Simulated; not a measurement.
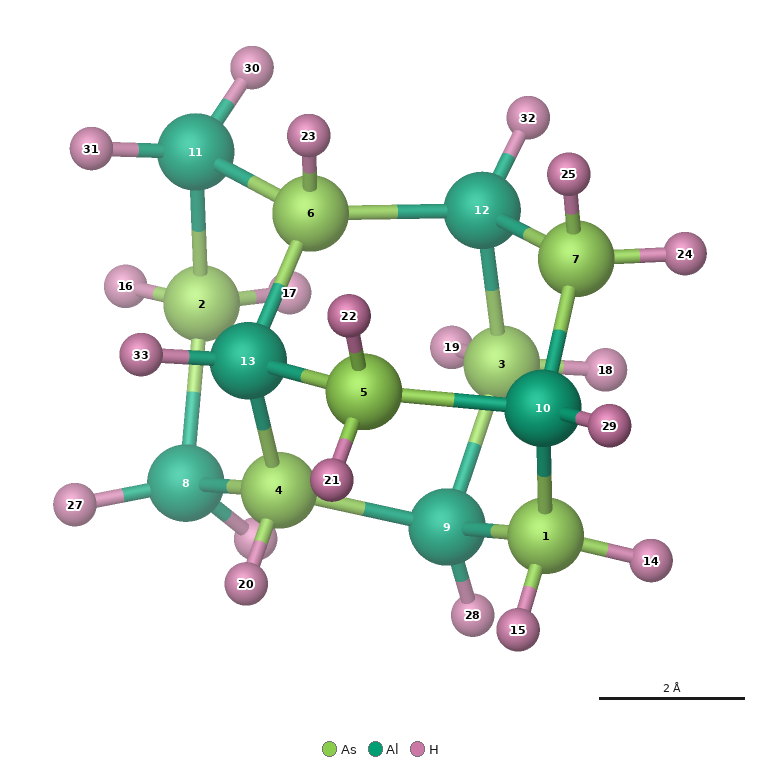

Figure 1. The structure as given in the input (ball-and-stick view, seen at a tilt; atoms are numbered from 1 in the order of the input). Sticks mark near contacts.

Single-point calculation of Al₆As₇H₂₀ (charge +1)

The run: single-point calculation of Al₆As₇H₂₀ (Al6As7 zinc blende off sphere), charge +1. Method and program: RKS PBE0-D4/def2-TZVP.

The geometry comes from this level: PBE-D4/def2-SVP. Figures and captions count atoms from 1; the log counts them from 0 in places.

Output
```
Functional definition: PBE0
  name "PBE0"
  cite "Adamo & Barone, J. Chem. Phys. 110, 6158 (1999) doi:10.1063/1.478522"
  cite "Perdew, Burke & Ernzerhof, Phys. Rev. Lett. 77, 3865 (1996) doi:10.1103/PhysRevLett.77.3865"
  parent pbe
  parameter a = 0.25
  parameter kappa = 0.804
  parameter beta = 0.06672455060314922
  exchange = (1 - a)*pbe_x(kappa = kappa, mu = beta*pi^2/3) + a*exact_x
  correlation = pbe_c(beta = beta)
these checks for a lower state are left out or cut short: starts
2990 factors; integrals over basis functions are off by at most 6.9e-1 eV
mean field evaluation 1: about -465724.6408 eV, gradient 3.1e2 eV
mean field evaluation 2: about -465729.5565 eV, gradient 8.1e0 eV
mean field evaluation 4: about -465729.7449 eV, gradient 1.8e-1 eV
mean field evaluation 8: about -465729.7452 eV, gradient 2.3e-5 eV
mean field -465729.74522733 eV, -17115.2524541447 hartree, gradient 2.3e-5 eV, S^2 0.000000; 0 other end points of the search recorded, 0 dependent functions left out
the calculation of the forces begins
reference -465729.74530033 eV, -17115.2524568275 hartree; 164, 164 occupied and 514, 514 virtual orbitals, 2990 factors
Total energy: -465731.47854843 eV, -17115.3161525203 hartree
Atom 0 at     0.750266    -3.458959     0.584518 Å, force    -0.002821    -0.359396     0.057380 eV/Å
Atom 1 at    -2.321555     2.423367    -1.994588 Å, force    -0.093345     0.123361    -0.385702 eV/Å
Atom 2 at     0.694666    -0.788156    -2.185265 Å, force    -0.007690     0.014508    -0.369779 eV/Å
Atom 3 at    -2.122961    -0.646246     0.405092 Å, force    -0.099252    -0.184727     0.140658 eV/Å
Atom 4 at     0.722925    -0.702401     3.226905 Å, force     0.037977    -0.036005     0.357765 eV/Å
Atom 5 at     0.598423     2.128408     0.422060 Å, force     0.190692     0.074320     0.144161 eV/Å
Atom 6 at     3.428242    -0.663833     0.513381 Å, force     0.356090     0.031310     0.036324 eV/Å
Atom 7 at    -3.755980     0.470720    -1.227918 Å, force    -0.001751    -0.014320     0.000465 eV/Å
Atom 8 at    -0.898441    -2.295202    -0.946456 Å, force    -0.029725     0.012091    -0.017414 eV/Å
Atom 9 at     2.332066    -2.256185     2.112733 Å, force     0.005819     0.001912     0.003459 eV/Å
Atom 10 at    -0.692994     3.968913    -0.806593 Å, force     0.007370    -0.004859     0.005571 eV/Å
Atom 11 at     2.164176     0.899958    -1.026645 Å, force    -0.011977     0.010655    -0.011504 eV/Å
Atom 12 at    -0.852642     0.819513     1.945739 Å, force    -0.033042     0.031356    -0.027361 eV/Å
Atom 13 at     1.536155    -4.528106    -0.164790 Å, force    -0.158038     0.240209     0.140669 eV/Å
Atom 14 at    -0.058340    -4.388403     1.479882 Å, force     0.156499     0.200106    -0.175758 eV/Å
Atom 15 at    -3.322248     3.361359    -2.662657 Å, force     0.209219    -0.198380     0.149925 eV/Å
Atom 16 at    -1.632229     1.975455    -3.282811 Å, force    -0.137549     0.089381     0.288833 eV/Å
Atom 17 at     1.544125    -1.603242    -3.151409 Å, force    -0.167619     0.160074     0.209693 eV/Å
Atom 18 at    -0.129305    -0.028820    -3.217482 Å, force     0.172547    -0.167626     0.237930 eV/Å
Atom 19 at    -2.987518    -1.526159     1.304226 Å, force     0.173925     0.177168    -0.180889 eV/Å
Atom 20 at    -0.048323    -1.544171     4.236611 Å, force     0.146639     0.172506    -0.226537 eV/Å
Atom 21 at     1.537962     0.116825     4.220434 Å, force    -0.164319    -0.159317    -0.222452 eV/Å
Atom 22 at     1.561840     2.865578     1.350225 Å, force    -0.187993    -0.145845    -0.175366 eV/Å
Atom 23 at     4.505391    -1.429958    -0.244522 Å, force    -0.236939     0.151393     0.140308 eV/Å
Atom 24 at     4.350087     0.207323     1.356193 Å, force    -0.196852    -0.173949    -0.159372 eV/Å
Atom 25 at    -3.822101    -0.564389    -2.447776 Å, force    -0.001034     0.125267     0.148427 eV/Å
Atom 26 at    -4.958990     1.059070    -0.364153 Å, force     0.143994    -0.073378    -0.112794 eV/Å
Atom 27 at    -1.657631    -3.352933    -1.855541 Å, force     0.101067     0.137172     0.120536 eV/Å
Atom 28 at     3.297536    -3.149543     3.001347 Å, force    -0.128573     0.118191    -0.114983 eV/Å
Atom 29 at     0.309060     4.572478    -1.892724 Å, force    -0.123012    -0.061978     0.135728 eV/Å
Atom 30 at    -1.511098     4.735834     0.327170 Å, force     0.095121    -0.083116    -0.139471 eV/Å
Atom 31 at     3.154406     1.667703    -2.002795 Å, force    -0.125694    -0.100544     0.126132 eV/Å
Atom 32 at    -1.714971     1.654212     2.987618 Å, force     0.110268    -0.107538    -0.124584 eV/Å
Dipole moment:     1.082849    -1.061038     0.366820 e Å
Checks for a lower state left out: starts
```

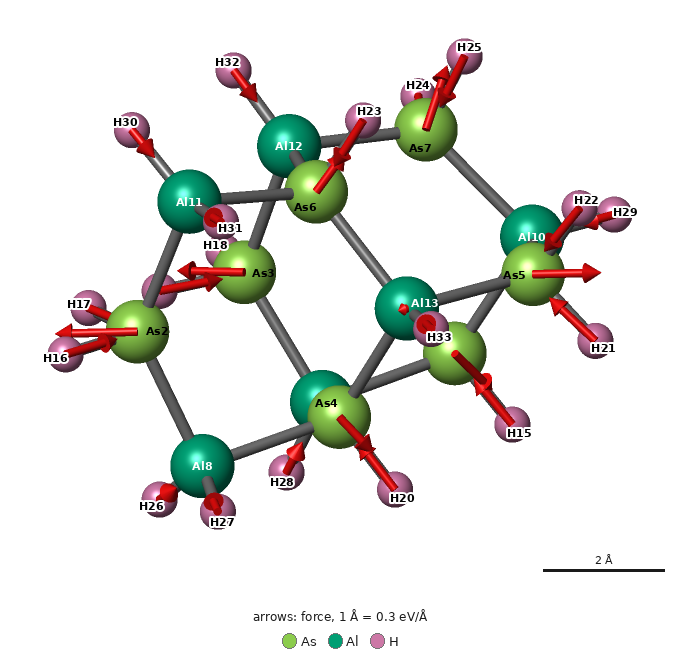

Figure 2. Forces on the atoms as red arrows (ball-and-stick view, seen at a tilt; atoms are numbered from 1 in the order of the input); the smallest are left out. The largest act on As2 (0.42 eV/Å); As3 (0.37 eV/Å); As1, As5, As7 (0.36 eV/Å); H19 (0.34 eV/Å), among others. The geometry is not a stationary point of this energy.

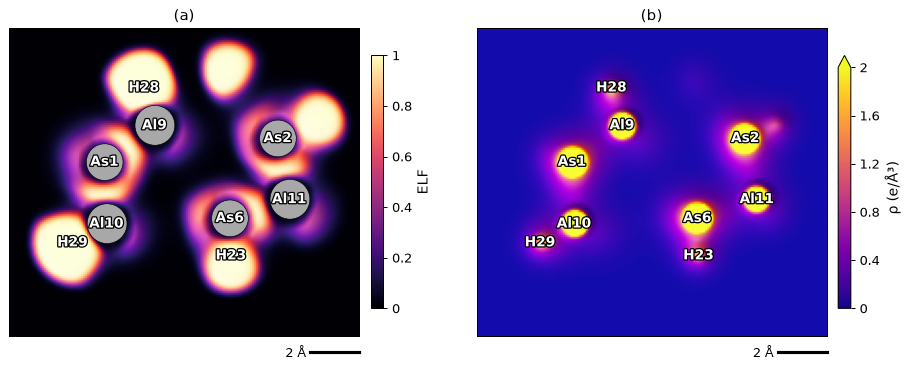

Figure 3. (a) ELF; (b) electron density on the plane of atoms As1, Al10 and H29. Grey discs, where drawn, cover atomic cores. The section cuts through As, Al and H sites. As–H (1.53 Å): ρ is about 1.1 e/Å³ halfway, with its minimum of 0.98 e/Å³ about 0.9 Å from As; the ELF climbs to about 1 towards the hydrogen, as it does in any bond to H. Al–As (2.51 Å): ρ is about 0.47 e/Å³ halfway; the ELF peaks at about 0.95 between the atoms, as expected for localised, shared-pair bonding. Al–H (1.59 Å): ρ at the midpoint is about 0.56 e/Å³; the ELF climbs to about 1 towards the hydrogen.

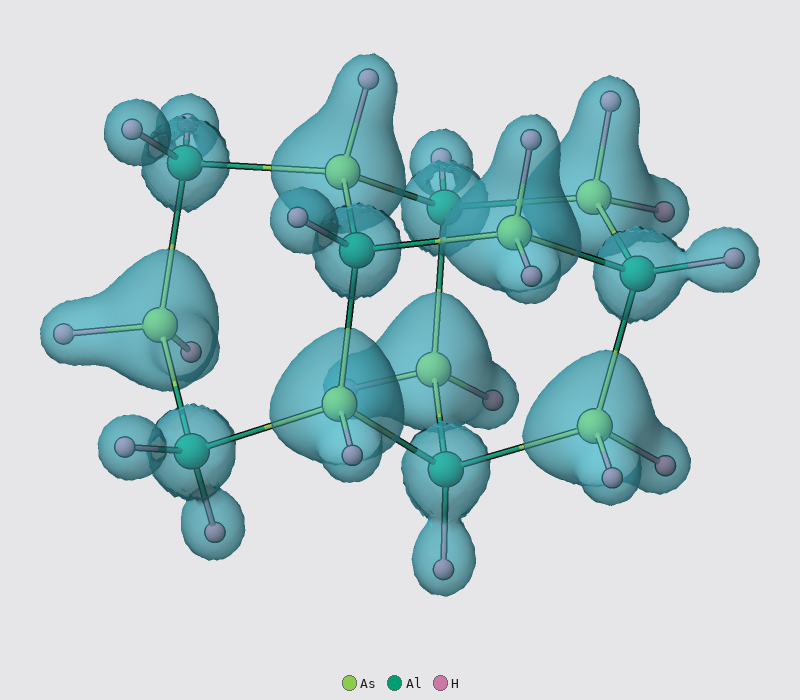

Figure 4. Isosurface of the electron density at 0.5 e/Å³ (cyan), seen at an oblique angle. At this value the surface falls into 13 separate pieces. It is pinched off along the Al–As (2.46 Å), Al–As (2.50 Å) and Al–As (2.54 Å) contacts. On the grid the lowest density along these lines, outside the cores, is 0.38 e/Å³ (Al–As, 2.46 Å), 1 e/Å³ (As–H, 1.52 Å), 0.35 e/Å³ (Al–As, 2.50 Å) and 0.31 e/Å³ (Al–As, 2.54 Å).

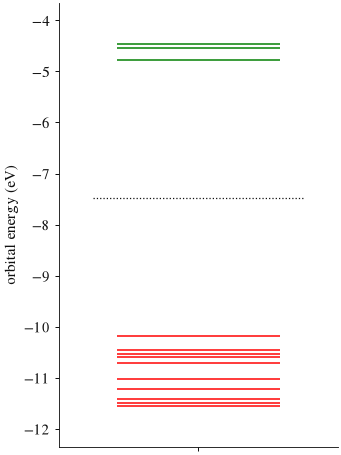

Figure 5. Orbital energies near the frontier; the dotted line parts filled from empty levels, and levels within 0.02 eV of each other stand side by side. Highest filled −10.19 eV, lowest empty −4.79 eV, 5.40 eV apart.

This output came from the following input.

Input
```yaml
crystal:
  periodic: [false, false, false]
  atoms:
    - {symbol: As, position_ang: [0.750266, -3.458959, 0.584518]}
    - {symbol: As, position_ang: [-2.321555, 2.423367, -1.994588]}
    - {symbol: As, position_ang: [0.694666, -0.788156, -2.185265]}
    - {symbol: As, position_ang: [-2.122961, -0.646246, 0.405092]}
    - {symbol: As, position_ang: [0.722925, -0.702401, 3.226905]}
    - {symbol: As, position_ang: [0.598423, 2.128408, 0.422060]}
    - {symbol: As, position_ang: [3.428242, -0.663833, 0.513381]}
    - {symbol: Al, position_ang: [-3.755980, 0.470720, -1.227918]}
    - {symbol: Al, position_ang: [-0.898441, -2.295202, -0.946456]}
    - {symbol: Al, position_ang: [2.332066, -2.256185, 2.112733]}
    - {symbol: Al, position_ang: [-0.692994, 3.968913, -0.806593]}
    - {symbol: Al, position_ang: [2.164176, 0.899958, -1.026645]}
    - {symbol: Al, position_ang: [-0.852642, 0.819513, 1.945739]}
    - {symbol: H, position_ang: [1.536155, -4.528106, -0.164790]}
    - {symbol: H, position_ang: [-0.058340, -4.388403, 1.479882]}
    - {symbol: H, position_ang: [-3.322248, 3.361359, -2.662657]}
    - {symbol: H, position_ang: [-1.632229, 1.975455, -3.282811]}
    - {symbol: H, position_ang: [1.544125, -1.603242, -3.151409]}
    - {symbol: H, position_ang: [-0.129305, -0.028820, -3.217482]}
    - {symbol: H, position_ang: [-2.987518, -1.526159, 1.304226]}
    - {symbol: H, position_ang: [-0.048323, -1.544171, 4.236611]}
    - {symbol: H, position_ang: [1.537962, 0.116825, 4.220434]}
    - {symbol: H, position_ang: [1.561840, 2.865578, 1.350225]}
    - {symbol: H, position_ang: [4.505391, -1.429958, -0.244522]}
    - {symbol: H, position_ang: [4.350087, 0.207323, 1.356193]}
    - {symbol: H, position_ang: [-3.822101, -0.564389, -2.447776]}
    - {symbol: H, position_ang: [-4.958990, 1.059070, -0.364153]}
    - {symbol: H, position_ang: [-1.657631, -3.352933, -1.855541]}
    - {symbol: H, position_ang: [3.297536, -3.149543, 3.001347]}
    - {symbol: H, position_ang: [0.309060, 4.572478, -1.892724]}
    - {symbol: H, position_ang: [-1.511098, 4.735834, 0.327170]}
    - {symbol: H, position_ang: [3.154406, 1.667703, -2.002795]}
    - {symbol: H, position_ang: [-1.714971, 1.654212, 2.987618]}
basis:
  gaussian: {orbitals: def2-TZVP, fitting: {mean_field: def2-universal-jkfit}, initial_orbitals: start.molden}
total_charge: 1
hamiltonian: {xc: pbe0, dispersion: d4}
scf: {omitted_lower_state_checks: [starts]}
output: {forces: true, orbitals: {seedname: orbitals}}
```

Launched with:
```bash
dft run in.yaml --threads 2 --pin off --events-out ev --progress --plain --max-ram 32768MiB --backend cuda --devices 0, --max-vram 18GiB
```

Summary

| quantity | value |
| --- | --- |
| outcome | converged |
| total energy | −465731.4785 eV |
| mean-field energy | −465729.7453 eV |
| dispersion energy | −1.7332 eV |
| SCF solution under orbital rotations | stable |
| HOMO | −10.19 eV |
| LUMO | −4.79 eV |
| largest force (length of the vector) | 0.416 eV/Å |
| hardware | 2 CPU threads and a GPU, shared host |
| wall time | 13 s (CPU time 9.8 s) |
| peak memory | 2.1 GiB |

Hardware used: one NVIDIA H100 GPU, with 2 threads of AMD EPYC 7R13. The machine and GPU were shared, and the program was a development build.
